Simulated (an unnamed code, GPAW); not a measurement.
# HfTe2 (model structure) sheet: optical absorption, part 2 of 2

A sheet has no bulk dielectric constant, so the results for HfTe2 (model structure) are given per area. The structure is a model built here, which may or may not match a known phase. The cell is first relaxed with the unnamed code.

GPAW 26.7.0; DFT, PBE, plane-wave PAW (GPAW data sets), scalar-relativistic, RPA, optical limit.

So far: Set-up; Relaxation.

## 3. Ground state

First the ground state: is it a metal or has it a gap?

This step: DFT, PBE, plane-wave PAW (GPAW data sets), scalar-relativistic, ground state (GPAW 26.7.0).

The cell differs from the one that the last finished run ended in (c 30.842 → 19.415 Å).

The input, gs.py:

```python
from ase import Atoms
from ase.dft.bandgap import bandgap
from gpaw import GPAW, PW, FermiDirac

atoms = Atoms(['Hf', 'Te', 'Te'],
              cell=[[3.972248201989, -0.000000002893, 0.000000000000],
                    [1.986124103500, 3.440067851613, 0.000000000000],
                    [0.000000000000, 0.000000000000, 19.415348800000]],
              scaled_positions=[[0.333333333333, 0.333333333333, 0.500000000000],
                                [0.000000000000, 0.000000000000, 0.591374571800],
                                [0.666666666667, 0.666666666667, 0.408625428200]],
              pbc=[True, True, False])
atoms.calc = GPAW(mode=PW(400), xc='PBE', kpts={'size': (7, 7, 1), 'gamma': True},
                  occupations=FermiDirac(0.05), maxiter=150, txt='gs.txt')
print('energy (eV)', atoms.get_potential_energy())
print('Fermi level (eV)', atoms.calc.get_fermi_level())
print('valence electrons', atoms.calc.get_number_of_electrons())
print('gap (eV)', bandgap(atoms.calc, output=None)[0])
print('direct gap (eV)', bandgap(atoms.calc, direct=True, output=None)[0])
atoms.calc.write('gs.gpw')
```

Run with:

```bash
> OMP_NUM_THREADS=1 python gs.py
```

Numbers of over 12 decimals in the logs are rounded to 6 here.

The log of the run:

```text
__  _  _
 | _ |_)|_||  |
 |__||  | ||/\| - 26.7.0

Versions:
  Python: 3.12.14
  ASE:    3.29.0
  Numpy:  2.5.5
  Scipy:  1.18.1
  Libxc:  7.0.0

Input parameters:
  mode=PW(ecut=400.0),
  kpts=MonkhorstPack(size=(7, 7, 1), gamma=True),
  maxiter=150,
  occupations=Occupations(name='fermi-dirac', width=0.05, fixmagmom=False),
  xc=XC(name='PBE')

Diagonalizing LCAO Hamiltonian
Converting LCAO to pw mode

       Te

             Hf
                   Te

Atoms  # Å, Bohr magnetons
|   | symbol |        x |        y |         z |    initial magnetic moments |
| 0 |     Hf | 1.986124 | 1.146689 |  9.707674 | ( 0.0000,  0.0000,  0.0000) |
| 1 |     Te | 0.000000 | 0.000000 | 11.481744 | ( 0.0000,  0.0000,  0.0000) |
| 2 |     Te | 3.972248 | 2.293379 |  7.933605 | ( 0.0000,  0.0000,  0.0000) |

Unit cell  # Å
| periodic |        x |         y |         z |   lengths |    angles |
|      yes | 3.972248 | -0.000000 |  0.000000 |  3.972248 | 90.000000 |
|      yes | 1.986124 |  3.440068 |  0.000000 |  3.972248 | 90.000000 |
|       no | 0.000000 |  0.000000 | 19.415349 | 19.415349 | 60.000000 |

Number of symmetries: 6
Symmetry operations  # r_c * U_cc + t_c -> r_c
|   | kind |            matrix            |
| 0 |  E   |  1, 0, 0,  0, 1, 0,  0, 0, 1 |
| 1 |  σ   |  1,-1, 0,  0,-1, 0,  0, 0, 1 |
| 2 |  σ   |  0, 1, 0,  1, 0, 0,  0, 0, 1 |
| 3 |  C3  |  0,-1, 0,  1,-1, 0,  0, 0, 1 |
| 4 |  C3  | -1, 1, 0, -1, 0, 0,  0, 0, 1 |
| 5 |  σ   | -1, 0, 0, -1, 1, 0,  0, 0, 1 |

BZ-sampling:
  Number of BZ points: 49
  Number of IBZ points: 8

  Monkhorst-Pack size: [7, 7, 1]
  Monkhorst-Pack shift: [0, 0, 0]

K-points  # in reciprocal-cell coordinates
|   |                                coordinates |     weight |
| 0 | (  0.00000000,   0.00000000,   0.00000000) | 0.02040816 |
| 1 | (  0.14285714,   0.14285714,   0.00000000) | 0.12244898 |
| 2 | (  0.28571429,   0.14285714,   0.00000000) | 0.12244898 |
| 3 | (  0.28571429,   0.28571429,   0.00000000) | 0.12244898 |
| 4 | (  0.42857143,  -0.28571429,   0.00000000) | 0.12244898 |
| 5 | (  0.42857143,  -0.14285714,   0.00000000) | 0.12244898 |
| 6 | (  0.42857143,   0.28571429,   0.00000000) | 0.24489796 |
| 7 | (  0.42857143,   0.42857143,   0.00000000) | 0.12244898 |

Plane wave coefficients: 4851
Cutoff: 400.0 eV

Spin-components: 1 (collinear spins)
Bands:           19
Projectors:      16
Spin-degeneracy: 2
Datatype:        complex128

Parallelization:
  kpt:    1
  domain: 1
  band:   1

Density:
  Valence electrons: 24.0
  Components: 1
  Grid points: [20 20 90]
  Charge: 0.0  # |e|

Potential:
  Grid points: [20 20 90]

species:
  Hf:
    name:    Hafnium
    id:
    Z:       72.0
    valence: 12
    core:    60
    charge:  0.0  # [|e|]
    compensation charges:
      type: gauss
      rc: 0.41  # [Å]
      lmax: 2
    cutoffs:
      filter: 2.36  # [Å]
      core: 4.02  # [Å]
    projectors
    | kind |    occ | energy [eV] | rcut [Å] |
    |   5s |  2.000 |     -66.831 |    1.397 |
    |   6s |  2.000 |      -5.097 |    1.397 |
    |   5p |  6.000 |     -35.599 |    1.307 |
    |   6p |  0.000 |      -1.401 |    1.307 |
    |   5d |  2.000 |      -2.699 |    1.334 |
    |    d |        |      24.513 |    1.334 |

    Using partial waves for Hf as LCAO basis

  Te:
    name:    Tellurium
    id:
    Z:       52.0
    valence: 6
    core:    46
    charge:  0.0  # [|e|]
    compensation charges:
      type: gauss
      rc: 0.36  # [Å]
      lmax: 2
    cutoffs:
      filter: 2.09  # [Å]
      core: 3.17  # [Å]
    projectors
    | kind |    occ | energy [eV] | rcut [Å] |
    |   5s |  2.000 |     -15.089 |    1.180 |
    |   5p |  4.000 |      -5.955 |    1.196 |
    |    s |        |      12.123 |    1.180 |
    |    p |        |      21.256 |    1.196 |
    |    d |        |       0.000 |    1.238 |

    Using partial waves for Te as LCAO basis

Reference energy: -779467.482143  # eV

eigensolver:
  PPCG
  Converge bands: occupied
  niter=2

density mixing:
  MSR1-Mixer
  Pratt-step length: 0.05
  Maximum mixing coefficient: 0.75
  Old densities: 10
  SVD Regularization: 0.005
  Good broyden scale: 1.0
  Trust region scale: 1.0
  Backstep threshold: 4.0
  History deletion threshold: 6.0
  Fourier metric: weight=20.0, sigma=0.015

occupation numbers:
  Fermi-Dirac:
    width: 0.0500  # eV

poisson solver:
  ecut: 3200.0  # eV

xc functional:
  name: PBE with 2 nearest neighbor stencil

convergence criteria:
- Maximum [total energy] change in last 3 cyles: 0.0005 eV / valence electron
- Maximum integral of absolute [dens]ity change: 0.0001 electrons / valence electron
- Maximum integral of absolute [eigenst]ate change: 4e-08 eV^2 / valence electron
maximum number of iterations: 150

SCF iterations
|iter     |      energy | eigst |  dens |
|iter:   1||  -16.619822 | -0.24 |       |
|iter:   2||  -16.555306 | -1.95 | -1.13 |
|iter:   3||  -16.387454 | -1.55 | -1.18 |
|iter:   4||  -16.372064 | -2.22 | -1.53 |
|iter:   5||  -16.373777 | -3.17 | -1.90 |
|iter:   6||  -16.373098c| -3.50 | -2.21 |
|iter:   7||  -16.373155c| -4.34 | -3.06 |
|iter:   8||  -16.373141c| -4.82 | -3.38 |
|iter:   9||  -16.373131c| -5.34 | -3.56 |
|iter:  10||  -16.373131c| -5.79 | -4.27c|
|iter:  11||  -16.373131c| -6.27 | -5.16c|
|iter:  12||  -16.373132c| -6.69 | -5.52c|
|iter:  13||  -16.373132c| -7.14 | -5.93c|
|iter:  14||  -16.373132c| -7.48c| -6.36c|

Converged in 14 steps
Energy contributions relative to reference atoms: (reference = -779467.482143)

Energy contributions:
  Kinetic:          22.888355
  Coulomb:         -24.503479
  Zero:             -0.158002
  External:          0.000000
  Xc:              -14.595932
  Entropy:          -0.008146
  Spinorbit:         0.000000
  ----------------------------
  Free energy:     -16.377204
  Extrapolated:    -16.373132

dipole moment: (-25.726375, -14.853130, -0.000631)  # |e|*Ang

Fermi level: -0.907
Eigenvalues  # (at kpt = [0.000, 0.000, 0.000])
| band index |      eig [eV] | occ [0-2] |
|          0 |       -63.790 |     2.000 |
|        ... |               |           |
|          2 |       -32.565 |     2.000 |
|          3 |       -32.560 |     2.000 |
|          4 |       -12.802 |     2.000 |
|          5 |       -11.827 |     2.000 |
|          6 |        -5.345 |     2.000 |
|          7 |        -2.946 |     2.000 |
|          8 |        -2.946 |     2.000 |
|          9 |        -2.327 |     2.000 |
|         10 |        -0.582 |     0.003 |
|         11 |        -0.582 |     0.003 |
|         12 |         0.009 |     0.000 |
|         13 |         0.009 |     0.000 |
|         14 |         0.088 |     0.000 |
|         15 |         2.874 |     0.000 |
|         16 |         3.201 |     0.000 |
|         17 |         3.201 |     0.000 |
|         18 |         3.508 |     0.000 |

No gap
No difference between direct/indirect transitions
vacuum-level: 3.856  # V

--- standard output ---
energy (eV) -16.373132
Fermi level (eV) -0.907457
valence electrons 24.0
gap (eV) 0.0
direct gap (eV) 0.0
```

This step gave:

```
energy       : -16.37 eV
Fermi energy : -0.9075 eV
electrons    : 24
```

There are states at the Fermi level within the smearing, so the occupations stay smeared and the carriers get a Drude term.

## 4. Bands for the response

The response needs many more empty bands than the density does.

This step: DFT, PBE, plane-wave PAW (GPAW data sets), scalar-relativistic, bands at fixed density (GPAW 26.7.0).

The input, nscf.py:

```python
from ase.dft.bandgap import bandgap
from gpaw import GPAW, FermiDirac

calc = GPAW('gs.gpw').fixed_density(kpts={'size': (24, 24, 1), 'gamma': True}, nbands=60, convergence={'bands': 54},
                                    occupations=FermiDirac(0.05), txt='nscf.txt')
print('gap (eV)', bandgap(calc, output=None)[0])
print('direct gap (eV)', bandgap(calc, direct=True, output=None)[0])
print('top band over the Fermi level (eV)', min(calc.get_eigenvalues(kpt=k)[53] for k in range(len(calc.get_ibz_k_points()))) - calc.get_fermi_level())
calc.write('full.gpw', mode='all')
```

Run with:

```bash
> OMP_NUM_THREADS=1 python nscf.py
```

The log of the run:

```text
Diagonalizing LCAO Hamiltonian
Converting LCAO to pw mode
convergence criteria:
- Maximum integral of absolute [eigenst]ate change: 4e-08 eV^2 / valence electron
maximum number of iterations: 150

SCF iterations
|iter     |      energy | eigst |  dens |
|iter:   1||             | +3.49 |       |
|iter:   2||             | +2.16 |       |
|iter:   3||             | +1.22 |       |
|iter:   4||             | +0.07 |       |
|iter:   5||             | -0.84 |       |
|iter:   6||             | -1.73 |       |
|iter:   7||             | -2.42 |       |
|iter:   8||             | -3.20 |       |
|iter:   9||             | -3.85 |       |
|iter:  10||             | -4.59 |       |
|iter:  11||             | -5.21 |       |
|iter:  12||             | -5.93 |       |
|iter:  13||             | -6.49 |       |
|iter:  14||             | -7.06 |       |
|iter:  15||             | -7.44c|       |
SCF steps: 15
  __  _  _
 | _ |_)|_||  |
 |__||  | ||/\| - 26.7.0

Versions:
  Python: 3.12.14
  ASE:    3.29.0
  Numpy:  2.5.5
  Scipy:  1.18.1
  Libxc:  7.0.0

Input parameters:
  mode=PW(ecut=400.0),
  convergence={'bands': 54},
  gpts=array([20, 20, 90]),
  kpts=MonkhorstPack(size=(24, 24, 1), gamma=True),
  maxiter=150,
  nbands=60,
  occupations=Occupations(name='fermi-dirac', width=0.05, fixmagmom=False),
  parallel={},
  xc=XC(name='PBE')

--- standard output ---
gap (eV) 0.0
direct gap (eV) 0.0
top band over the Fermi level (eV) 16.455601
```

## 5. Dielectric function, RPA

Transitions between filled and empty bands, summed over the zone, give the optical response, so mesh, band count and broadening shape it.

The induced potential is part of this response.

This step: DFT, PBE, plane-wave PAW (GPAW data sets), scalar-relativistic, RPA, optical limit (GPAW 26.7.0).

The input, df.py:

```python
from gpaw.response.df import DielectricFunction

df = DielectricFunction('full.gpw', frequencies={'type': 'nonlinear', 'domega0': 0.03, 'omega2': 8},
                        ecut=50,
                        eta=0.15,
                        nbands=54,
                        truncation='2D',
                        rate=0.03,
                        txt='df.txt')
for direction in ['x', 'z']:
    df.get_polarizability(xc='RPA', direction=direction, filename=f'df_{direction}.csv')
```

Run with:

```bash
> OMP_NUM_THREADS=1 python df.py
```

The log of the run:

```text
Using integrator: PointIntegrator
NonLinearFrequencyDescriptor(from 0.000 to 81.130 eV, 521 points)
Nonperiodic BCs:  [False False  True]
Using integrator: PointIntegrator
NonLinearFrequencyDescriptor(from 0.000 to 81.130 eV, 521 points)
Nonperiodic BCs:  [False False  True]
Using integrator: PointIntegrator

Calculating chi0 body with:
    Ground state adapter containing:
    Number of spins: 1
    Number of kpoints: 576
    Number of irreducible kpoints: 61
    Number of completely occupied states: 10
    Number of partially occupied states: 13

    Linear response parametrization:
    q_c: [0.0, 0.0, 0.0]
    Number of frequency points: 521
    Planewave cutoff: 50.0
    Number of bands: 54
    Number of planewaves: 203
    Broadening (eta): 0.15

Integrating chi0 body.

Symmetries of q_c:
    Direct symmetries (Uq -> q): 6
    Indirect symmetries (TUq -> q): 6
In total 12 allowed symmetries.

61 groups of equivalent kpoints. 89.409722% reduction.

Integral kind: spectral function

Calculating chi0 optical extensions with:
    Ground state adapter containing:
    Number of spins: 1
    Number of kpoints: 576
    Number of irreducible kpoints: 61
    Number of completely occupied states: 10
    Number of partially occupied states: 13

    Linear response parametrization:
    Number of frequency points: 521
    Planewave cutoff: 50.0
    Number of bands: 54
    Number of planewaves: 203
    Broadening (eta): 0.15
Integrating chi0 head and wings.

Symmetries of q_c:
    Direct symmetries (Uq -> q): 6
    Indirect symmetries (TUq -> q): 6
In total 12 allowed symmetries.

61 groups of equivalent kpoints. 89.409722% reduction.

Integral kind: spectral function wings

Calculating drude chi0 with:
    Number of frequency points:521
    Plasma frequency decay rate: 0.03 eV

    Ground state adapter containing:
    Number of spins: 1
    Number of kpoints: 576
    Number of irreducible kpoints: 61
    Number of completely occupied states: 10
    Number of partially occupied states: 13

Symmetries of q_c:
    Direct symmetries (Uq -> q): 6
    Indirect symmetries (TUq -> q): 6
In total 12 allowed symmetries.

61 groups of equivalent kpoints. 89.409722% reduction.

Integral kind: intraband
Plasma frequency:
[[1.43+0.j 0.  -0.j 0.  -0.j]
 [0.  -0.j 1.43+0.j 0.  -0.j]
 [0.  -0.j 0.  -0.j 0.  +0.j]]
```

Read-outs, printed or worked out from the files:

```
strongest absorbance peak : 5.338 eV
peak absorbance           : 13.91 %
```

Some rows of df_x.csv (energy; Re and Im without local fields; Re and Im with them):

```text
0.000000, 3537.613837, 0.000000, 3536.633366, 0.000000
0.460735, -4.573035, 5.372505, -5.481785, 5.198629
0.943989, 11.702814, 8.510201, 10.391125, 7.422232
1.451455, -4.290134, 13.942440, -3.267538, 14.231367
1.984998, -1.547245, 3.946784, -1.662968, 4.023833
2.546682, 1.280329, 2.330132, 0.902162, 2.231406
3.138794, 2.328587, 2.382495, 1.847226, 2.157397
3.763875, 2.961318, 3.577150, 2.458538, 3.084397
4.424758, 0.556338, 5.791400, 0.714645, 5.076276
5.124608, 0.268484, 4.965571, 0.776121, 4.398365
5.866977, -1.016230, 4.216549, -0.654233, 4.168674
6.655862, -0.862908, 2.961972, -0.948787, 2.794606
7.495775, -1.134316, 2.536272, -1.159642, 2.336598
8.391833, -1.355529, 1.964856, -1.345232, 1.711516
9.349861, -1.270958, 1.727023, -1.076259, 1.298534
10.376517, -1.332475, 1.172279, -1.033774, 1.035618
11.479449, -1.146597, 0.861014, -0.898978, 0.760292
12.667487, -1.020177, 0.610417, -0.782719, 0.643319
13.950874, -0.899516, 0.325480, -0.813272, 0.399438
15.341572, -0.728692, 0.248721, -0.577414, 0.368755
```

The absorbance of the free sheet, E ∥ x has structure finer than the step of the table below, so its rows give means over 1 eV, whole bins alone (the curve runs from 0.305 to 16.4 eV). Peaks (eV: height): 1.4: 12.1, 4.3: 13.4, 5.3: 13.9.

The absorbance of the free sheet, E ∥ x by photon energy; means over each step:

```
photon energy (eV)  absorbance of the free sheet, E ∥ x (%)
                 1                                     6.19
                 2                                     4.83
                 3                                     4.16
                 4                                     9.17
                 5                                     12.0
                 6                                     12.1
                 7                                     10.4
                 8                                     9.44
                 9                                     7.45
                10                                     6.83
                11                                     5.67
                12                                     5.07
                13                                     4.83
                14                                     3.64
                15                                     3.23
```

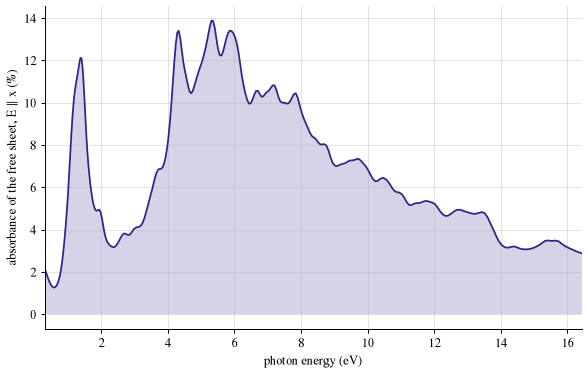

Absorbance of the free sheet, E ∥ x against photon energy.

The Im polarisability per area has structure finer than the step of the table below, so its rows give means over 1 eV, whole bins alone (the curve runs from 0.305 to 16.4 eV). Peaks (eV: height): E ∥ x 1.3: 15.8, 4.3: 5.66.

Table of Im polarisability per area by photon energy; means over each step:

```
photon energy (eV)  E ∥ x (Å)  E ∥ z (Å)
                 1       9.40     9.1e-4
                 2       4.33    0.00400
                 3       2.27     0.0133
                 4       3.95     0.0130
                 5       4.31     0.0338
                 6       3.64     0.0543
                 7       2.62     0.0593
                 8       2.06     0.0679
                 9       1.41      0.125
                10       1.16      0.183
                11      0.862      0.205
                12      0.702      0.274
                13      0.615      0.295
                14      0.426      0.362
                15      0.349      0.531
```

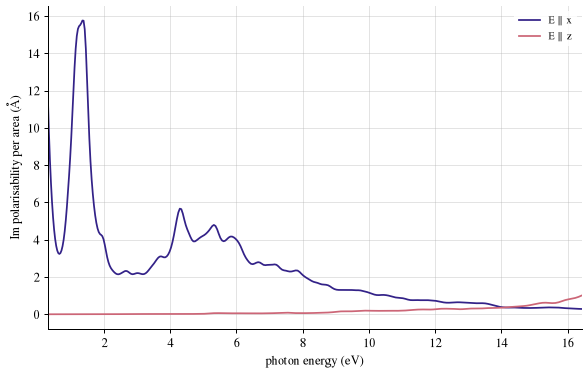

Im polarisability per area, plotted against photon energy.

Re polarisability per area against photon energy:

```
photon energy (eV)  E ∥ x (Å)  E ∥ z (Å)
                 1       10.8      0.439
                 2      -1.67      0.448
                 3       1.64      0.455
                 4       3.10      0.469
                 5      0.874      0.507
                 6      -1.06      0.494
                 7     -0.966      0.528
                 8      -1.45      0.546
                 9      -1.23      0.628
                10      -1.14      0.590
                11      -1.02      0.631
                12     -0.888      0.656
                13     -0.793      0.674
                14     -0.796      0.744
                15     -0.597      0.859
                16     -0.592      0.893
```

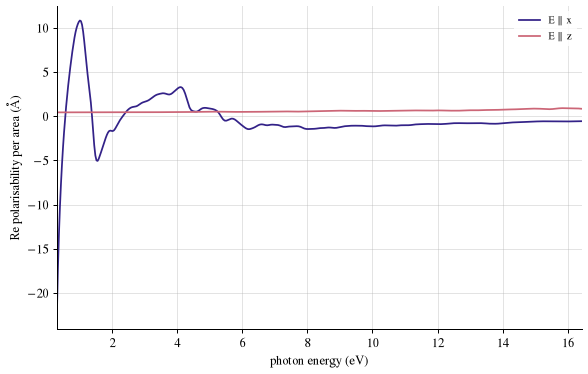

Re polarisability per area against photon energy.

## 6. What came out

| Item | Value |
| --- | --- |
| strongest absorbance peak | 5.34 eV |
| peak absorbance | 13.9 % |

**Reading.** At this level (PBE, RPA) the HfTe2 sheet is metallic or nearly so and absorbs 3.3 % of green light at normal incidence. In the base run the highest peak of the absorbance, the carriers’ rise at the lowest energies apart, is 13.9 % of normally incident light, at 5.34 eV (E ∥ x, up to 16 eV). The carriers' damping of 0.03 eV is typed, not computed; it shapes the response at the lowest energies. Spin-orbit coupling is left out although heavy atoms are present. The sum runs over mesh points, so small or evenly spaced maxima can still be ripples of the mesh. The curves end at 16 eV, about where the summed bands run out. GPAW gives the polarisability directly, with the Coulomb interaction cut off across the sheet. In this version of GPAW the matrix elements of the optical limit are incomplete, which can lower ε − 1 by up to a tenth where first-row anions or d states rule, and shift it by more in d metals. GPAW's carrier term has the form −ωp²/(ω + i·rate)², which damps like twice the rate and fails at low energy, so the curves leave the lowest energies out.

[Machine, clock and banner lines and Python warnings are left out of the logs.]

[Logs are printed without paths, hosts, clocks, repeated set-up lines and the standing remarks that a program may print on its own settings, such as how far it seeks lower states.]

[Hosts, paths, dates, database ids (printed as entryN), source tags and the programs' standing remarks are cut or masked in the printed files.]
